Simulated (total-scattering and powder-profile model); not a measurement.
# Thermal motion in the pair distribution function of VPbBiO₅

VPbBiO₅ in the triclinic space group P1, with a = 5.831 Å, b = 7.318 Å, c = 7.329 Å, α = 106.3°, β = 98.0° and γ = 112.4° (computed by DFT). G(r) was computed for neutrons from the same positions with three strengths of thermal motion, and cut at Q = 25 Å⁻¹.

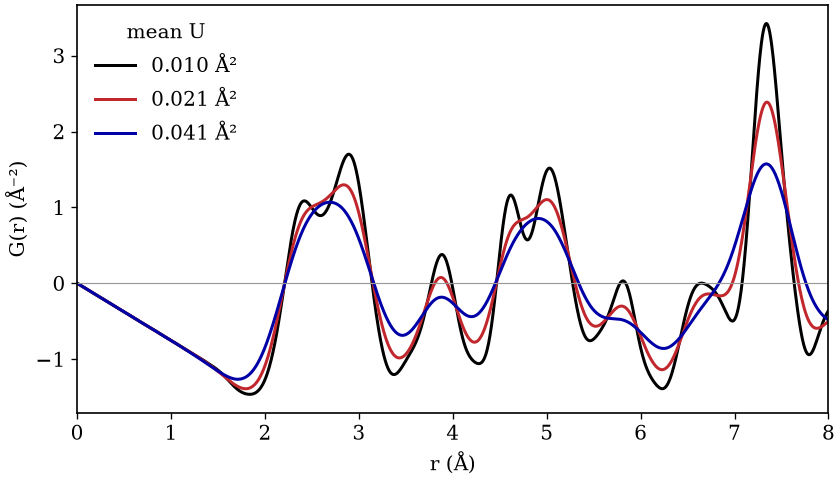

The highest peak shown, at 7.34 Å, sinks from 3.4 to 1.6 Å⁻² as the mean square displacement of the atoms (along one direction) goes from 0.010 to 0.041 Å². A pair's distance spreads by the displacements of both atoms, so its peak has the variance Uᵢ + Uⱼ; the number of pairs, and with it the area, stays. The model lets near neighbours move partly together, which keeps the first peaks sharper than the far ones. The structure is taken as given: this run doesn't tell whether it is the form that the compound takes at room conditions.
